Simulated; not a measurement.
# V_P in BP (F-43m), charge −1, part 2 of 2

Aim: the structure, spin and electronic states of V_P in BP (F-43m) with charge −1. The model is a cell of 64 host atoms with 1 P taken out.

Plane-wave PAW DFT, r2SCAN; relaxation and single points of a defect supercell at fixed charge in a uniform background.

So far: Set-up; Relaxation, r2SCAN.

## 2. Relaxation, r2SCAN (continued)

Level of this step: plane-wave PAW DFT, r2SCAN; relaxation of all atoms of a defect supercell at fixed charge in a uniform background; PAW set soft_1.

The steps of the relaxation:

| step | energy less that of the first step (eV) | largest force component (eV/Å) |
| --- | --- | --- |
| 1 | 0.0000 | 1.7857 |
| 2 | -1.6428 | 1.0676 |
| 3 | -2.1025 | 0.2749 |
| 4 | -2.0307 | 0.6254 |
| 5 | -2.1200 | 0.0356 |
| 6 | -2.1205 | 0.0211 |
| 7 | -2.1208 | 0.0053 |

Relaxation step 4 was tried and not accepted.

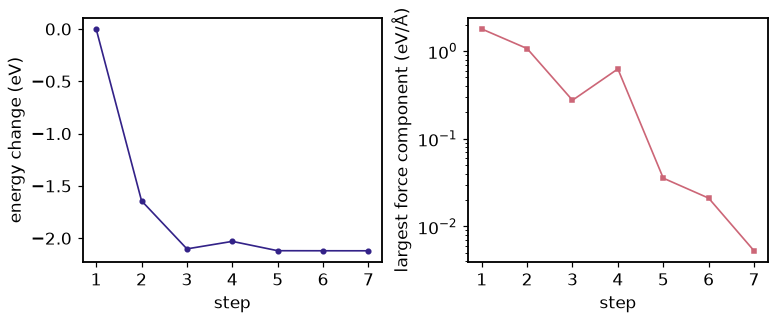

Energy and largest force along the relaxation.

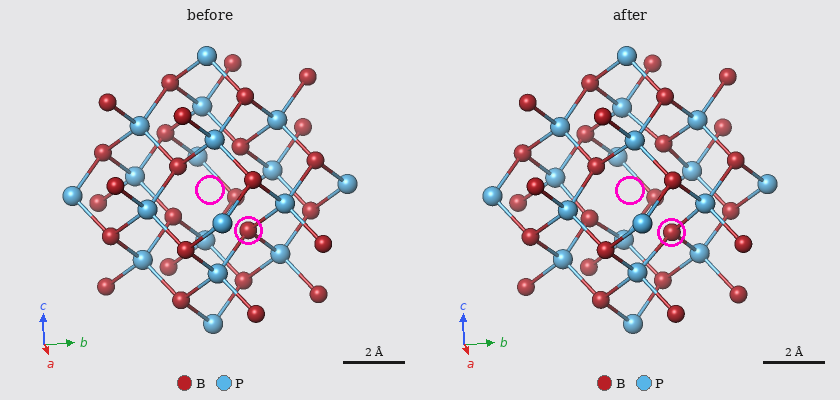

Before and after: the atoms that start within 5 Å of the centre. B56, which moves most, is ringed if it is among them. A ring with no atom in it marks the empty centre.

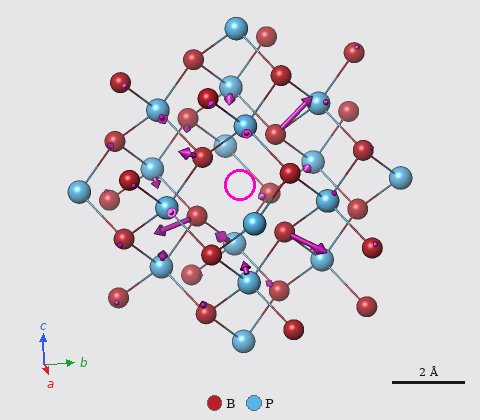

Displacements in the relaxation from the typed sites near the centre, exaggerated, the mean shift taken out; the longest in the cell stands for 0.15 Å. A ring marks the centre wherever it is empty.

The atoms that moved most (Å, from the sites as typed, ahead of the random displacement, the mean shift of all atoms taken out):

| atom | dx | dy | dz | length |
| --- | --- | --- | --- | --- |
| B56 | 0.096 | -0.041 | -0.110 | 0.152 |
| B26 | -0.041 | 0.096 | -0.110 | 0.151 |
| B12 | -0.061 | -0.061 | 0.117 | 0.145 |
| P6 | 0.036 | 0.036 | 0.048 | 0.070 |
| B41 | 0.023 | 0.023 | 0.059 | 0.067 |
| P14 | 0.039 | -0.028 | 0.008 | 0.048 |
| P37 | -0.028 | 0.039 | 0.008 | 0.048 |
| P44 | -0.034 | -0.023 | -0.016 | 0.044 |

The largest force component ends at 0.0053 eV/Å, within the tolerance of 0.02 eV/Å. The energy fell by 2.12 eV, counted from the randomly displaced start.

Neighbours of the ideal centre at the end:

| atom | distance (Å) |
| --- | --- |
| B41 | 2.026 |
| B56 | 2.101 |
| B12 | 2.107 |
| B26 | 2.108 |
| P37 | 3.155 |
| P6 | 3.159 |
| P45 | 3.163 |
| P14 | 3.166 |
| P22 | 3.169 |
| P44 | 3.173 |
| P28 | 3.174 |
| P15 | 3.178 |
| P7 | 3.187 |
| P13 | 3.193 |
| P60 | 3.210 |
| P30 | 3.216 |

## 3. Single point

Defect states can disperse in a cell of this size, so the energy is taken again at a 2×2×2 shifted mesh, on the relaxed structure. This run also reports how far each state near the gap is spread.

The sampling is now a 2×2×2 shifted mesh.

qm1.point/input.yaml

```yaml
crystal:
  checkpoint: "../qm1.relax.run"
  host: checkpoint
total_charge: -1
basis:
  ecutwfc: 500
  xc_grid: 2
hamiltonian:
  xc: r2scan
  pseudopotentials: { kind: paw, paw: { folder: soft_1 } }
kpoints:
  mp_grid: { grid: [2, 2, 2], shift: [0.5, 0.5, 0.5] }
scf:
  occupations: { method: fermi_dirac, width: 0.01 }
  max_iter: 60
output:
  forces: true
  eigenvalues: true
  charged_corrections:
    epsilon: 9.31
    static_epsilon: 9.42
    defect_position: [0.375, 0.375, 0.625]
  eigenstates: { localisation: true }
  populations: true
  band_densities: [{ bands: [v1, v1] }, { bands: [c1, c1] }]
  write_density: true
  write_potential: true
  volumetric_format: npy
checkpoint:
  read: "../qm1.relax.run"
  write: "../qm1.point.run"
  compress: false
  write_wavefunctions: false
  write_every: 100000
```

The run is started by

```
$ dft run input.yaml --threads 4 --pin off --max-ram 7536MiB --backend cpu --events-out ev --progress --plain --runs-dir out
```

Numbers of over 12 decimals in the logs are rounded to 6 here.

What it wrote:

```text
[...]
crystal.checkpoint: the structure is that of <dir>, a `relax` run, at its step 7: its result, under r2scan at a charge of -1 e; 63 atoms read, 0 with a starting moment; crystal.structure_sha256 for this input is
[...]
Crystal: 63 atoms, lattice volume = 746.819 Å³
Basis set: ecut = 500 eV, 18949 PW (Γ), exchange–correlation on 144×144×144 points (8 copies of the dense FFT grid, shifted against one another)
Bands: 189, of which v1, the nominal top of the filled ones, is band 126 counted from 1 (125 counted from 0)
Symmetry: 1 space group operations
[...]
k-points: 4 of 8 (time reversal used)
[...]
Stability of the state it starts from, as read at its close in the unpolarized treatment: not read negative (Ritz values of 1 − χ₀K, real part plus size of imaginary part, from 1.1 to 1.4, by its mixing steps under no symmetry)
[...]
SCF iter   9: F=-28558.678821 eV  HF=-28558.678821 eV  |F-HF|=5.23e-9  |Δ(HF+E_count)|=   6.20e-8  Δρ=9.89e-7  dr2=1.81e-8  dr2_τ=6.16e-10  ethr=3.97e-11  ⟨swp⟩=22.0  Hψ=6591  notcnv=0
SCF 1 converged in 9 iterations: F = -28558.678821 eV  dr2 = 1.81e-8
[...]
SCF converged after 9 iterations
Free energy (F): -28558.678821 eV
[...]
Internal energy: -28558.678821 eV  (E = F + TS)
E sigma→0 (E₀):  -28558.678821 eV
Fermi energy:    10.254529 eV
[...]
--- Forces (eV/Å), atoms counted from 1 ---
  atom   1  B      0.03325992     0.04754798    -0.01650696
  atom   2  B      0.03230938     0.03274909     0.18964126
  [... 3 atoms left out ...]
  atom   6  P     -0.16464126    -0.16471090    -0.54041669
  [... 5 atoms left out ...]
  atom  12  B     -0.10594634    -0.10552663    -0.45701573
  [... 1 atom left out ...]
  atom  14  P     -0.08738212    -0.01981233    -0.34797806
  [... 7 atoms left out ...]
  atom  22  P      0.32602145    -0.01745721     0.08510912
  [... 3 atoms left out ...]
  atom  26  B     -0.42205303    -0.20777077     0.23378492
  [... 10 atoms left out ...]
  atom  37  P     -0.02114231    -0.08789493    -0.34874262
  [... 3 atoms left out ...]
  atom  41  B      0.29716948     0.29715361    -0.04569929
  [... 2 atoms left out ...]
  atom  44  P      0.00587122     0.32858039    -0.02623101
  atom  45  P     -0.22280694    -0.22289219     0.23592727
  [... 10 atoms left out ...]
  atom  56  B     -0.20894469    -0.42175948     0.23716082
  [... 7 atoms left out ...]
  max |Σ_I F_I| component: 2.76e-3 eV/Å
--- Charged-cell corrections in eV (Makov–Payne, q = -1.000 e, ε = 9.310 of the electrons, 9.420 with the ions) ---
[...]
E_corr1          = +0.241846  (monopole, q²α_M/2εL)
  F Makov-Payne    = n/a  (the rows are of the electrons' constant alone; dft place-levels tells what screens the charge)
[...]
--- Band table (eV) ---
[...]
[... further k-points left out ...]
--- Löwdin populations: 63 sites ---
  site symbol       q [e]
     0      B      3.6343
     1      B      3.6439
  [... 3 atoms left out ...]
     5      P      4.2786
  [... 5 atoms left out ...]
    11      B      3.6554
  [... 1 atom left out ...]
    13      P      4.2933
  [... 7 atoms left out ...]
    21      P      4.2898
  [... 3 atoms left out ...]
    25      B      3.5986
  [... 10 atoms left out ...]
    36      P      4.2932
  [... 3 atoms left out ...]
    40      B      3.5960
  [... 2 atoms left out ...]
    43      P      4.2905
    44      P      4.2936
  [... 10 atoms left out ...]
    55      B      3.5986
  [... 7 atoms left out ...]
  spilling = 0.008899 (of n_electrons = 252.000000)
--- Band densities, each state counted as filled ---
  window                                       electrons  max residual (eV)  cut levels
  bands: [v1, v1]                               2.000000             2.6e-9           0
  bands: [c1, c1]                               2.000000             2.1e-4           0
```

The job ended after 75 s (4 threads of Arm Neoverse V1, shared host; peak memory 3.5 GiB; 4.9 min of CPU time).

In the SCF lines HF is the Harris–Foulkes energy and dr2 the Hartree energy of the density residual, in eV; the loop may stop once dr2 is under the threshold and the program's other checks hold. Hψ counts applications of the Hamiltonian.

Under r2SCAN at a 2×2×2 shifted mesh the largest force component on this structure is 0.75 eV/Å, so it isn't at rest in these settings.

States next to the filling edge at the first k-point, on the run's own zero (eigenstates.tsv). The participation number counts the atoms that a state is spread over, of 63; bands count from 0.

| spin | band | energy (eV) | occupation | participation | largest share on | share |
| --- | --- | --- | --- | --- | --- | --- |
| both | 120 | 7.473 | 2.00 | 47.1 | P55 | 0.05 |
| both | 121 | 7.684 | 2.00 | 54.4 | B16 | 0.02 |
| both | 122 | 8.228 | 2.00 | 57.4 | B58 | 0.03 |
| both | 123 | 8.246 | 2.00 | 57.1 | B57 | 0.03 |
| both | 124 | 8.494 | 2.00 | 13.2 | B41 | 0.16 |
| both | 125 | 9.936 | 2.00 | 6.5 | B12 | 0.37 |
| both | 126 | 10.584 | 0.00 | 8.3 | B41 | 0.32 |
| both | 127 | 10.597 | 0.00 | 8.3 | B26 | 0.24 |
| both | 128 | 10.852 | 0.00 | 59.6 | B41 | 0.03 |
| both | 129 | 10.860 | 0.00 | 59.7 | P20 | 0.02 |
| both | 130 | 10.970 | 0.00 | 58.1 | B51 | 0.03 |

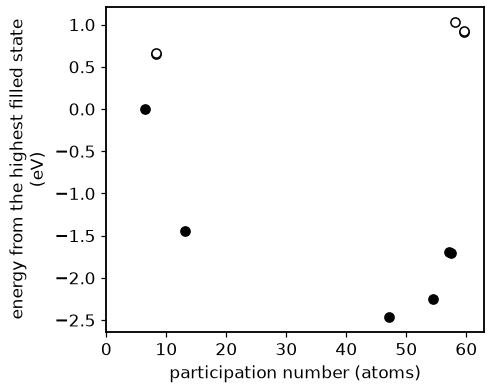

States next to the filling edge at the first k-point: energy against spread. Filled marks are occupied, open marks empty.

Under r2SCAN at the first k-point of a 2×2×2 shifted mesh, the highest filled state is spread over 6 of 63 atoms, and the lowest empty one, 0.65 eV above it, is spread over 8 of 63 atoms.

Löwdin populations of the atoms near the centre, and their excess over far atoms of the same element, which can also hold differences between inequivalent host sites (the log counts sites from 0):

| atom | distance from the centre (Å) | electrons | excess |
| --- | --- | --- | --- |
| B41 | 2.03 | 3.596 | -0.042 |
| B56 | 2.10 | 3.599 | -0.039 |
| B12 | 2.11 | 3.655 | 0.017 |
| B26 | 2.11 | 3.599 | -0.039 |
| P37 | 3.16 | 4.293 | -0.024 |
| P6 | 3.16 | 4.279 | -0.039 |
| P45 | 3.16 | 4.294 | -0.024 |
| P14 | 3.17 | 4.293 | -0.024 |

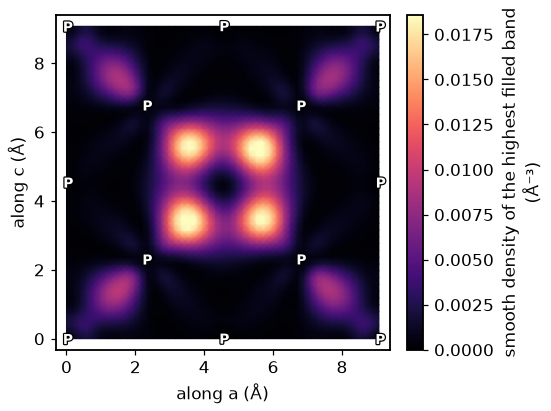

Smooth density of the highest filled band in the ac plane at fractional y = 0.375, through the centre, with atoms of P within 0.45 Å of it.

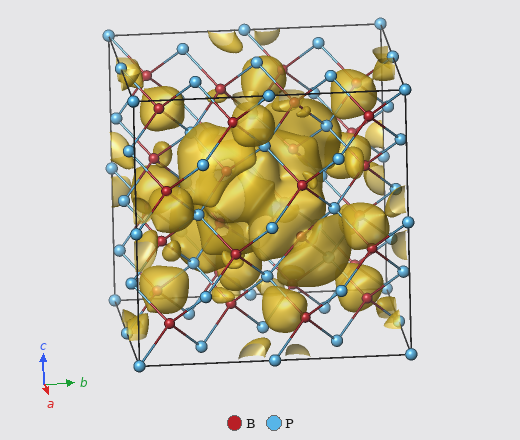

Surface of smooth density of the highest filled band = 0.0045 Å⁻³, which holds about 70 % of the integral of its size. Bonds to atoms that aren't drawn are left out.

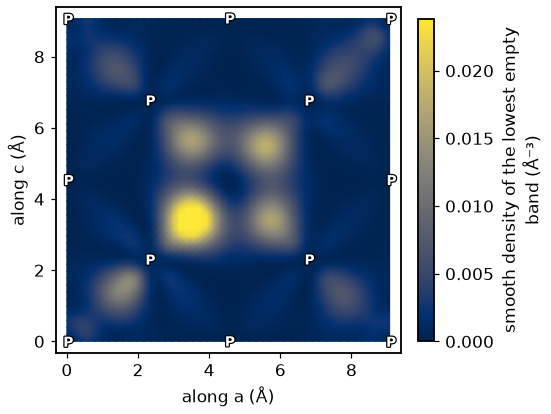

Smooth density of the lowest empty band in the ac plane at fractional y = 0.375, through the centre, with atoms of P within 0.45 Å of it.

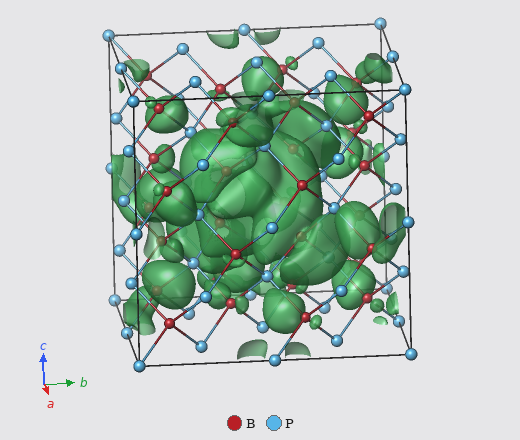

Surface of smooth density of the lowest empty band = 0.004 Å⁻³, which holds about 70 % of the integral of its size. Bonds to atoms that aren't drawn are left out.

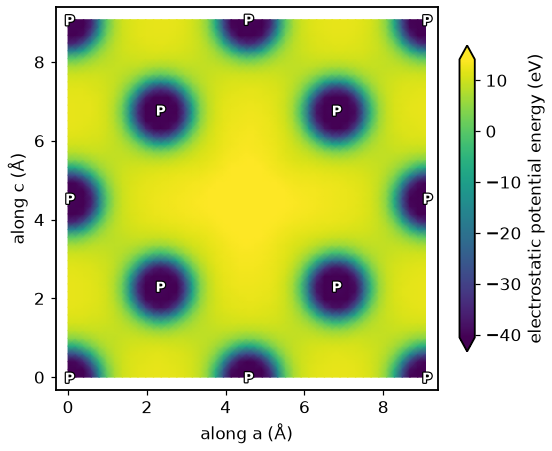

Electrostatic potential energy in the ac plane at fractional y = 0.375, through the centre, with atoms of P within 0.45 Å of it. With pseudopotentials it is smooth inside the atoms' cores, unlike the true potential.

From the caveats of place-levels on the r2SCAN run of this state at a 2×2×2 shifted mesh, each cut to its opening words:

- charge −1: it parts from the run at its places by a charge that spreads by about 2 Å along one vector (1.6 Å or more is wide), by the spins about the atoms, where the [...]
- charge −1: the host's ions (past the first shell or, of a walk that freed a part, those that it held) aren't shown at rest: they stand up to 0.070 Å off their sites, 9.48 [...]
- charge −1: its displacements don't fall off away from the defect: farther atoms stand 0.01 Å off the host's places

## 4. Outcome

| Property | Result |
| --- | --- |
| charge | −1 |
| total moment | none, the run has no spin polarisation |
| energy over the lowest state of this charge, uncorrected | 0.26 eV |
| energy gained in the first finished relaxation of this state as set up | 2.12 eV, from the randomly displaced start |
| largest displacement from the ideal sites | 0.15 Å |
| atoms nearest to the centre | B 2.03, B 2.10, B 2.11, B 2.11, P 3.16, P 3.16, P 3.16, P 3.17, P 3.17, P 3.17, P 3.17, P 3.18, P 3.19, P 3.19 Å |
| correction by place-levels, image charge and alignment (r2SCAN) | 0.55 eV |
| highest filled state at the first k-point | spread over 6 of 63 atoms |
| lowest empty state at the first k-point | 0.65 eV above it, spread over 8 of 63 atoms |

**Reading.** At charge −1 the cell relaxes by 2.12 eV from its start (a figure that depends in part on that start) in its first finished relaxation; after the last one (r2SCAN) atoms stand up to 0.15 Å from the ideal sites; at the first k-point the highest filled state is spread over 6 of 63 atoms and the lowest empty one lies 0.65 eV above it. place-levels (r2SCAN) holds charge −1 at 2 μB (lowest) and 0 μB (0.27 eV over the lowest), and puts (0/−1) at 1.22 eV above the valence top, with a gap of 1.37 eV. Another run of this charge, with another spin or start, lies 0.26 eV lower under r2SCAN at a 2×2×2 shifted mesh, so this is not the ground state. The energy fell by 2.121 eV from the randomly displaced start; against the sites as typed, B56 ends farthest off, by 0.15 Å, once the mean shift is taken out. Keep in mind: r2SCAN makes the gap too small and tends to spread out bound carriers; force components of up to 0.75 eV/Å remain in a run at the final settings.

[Logs are printed without paths, hosts, clocks, repeated set-up lines and the standing remarks that a program may print on its own settings, such as how far it seeks lower states.]

[Hosts, paths, dates, database ids (printed as entryN), source tags and the programs' standing remarks are cut or masked in the printed files.]

[A defect's name tells the site on which it was built; relaxed atoms can leave that site.]

[For some hosts the program warned that the k-mesh of the response run may be too coarse for force constants and the static dielectric constant; such warnings are not shown here.]
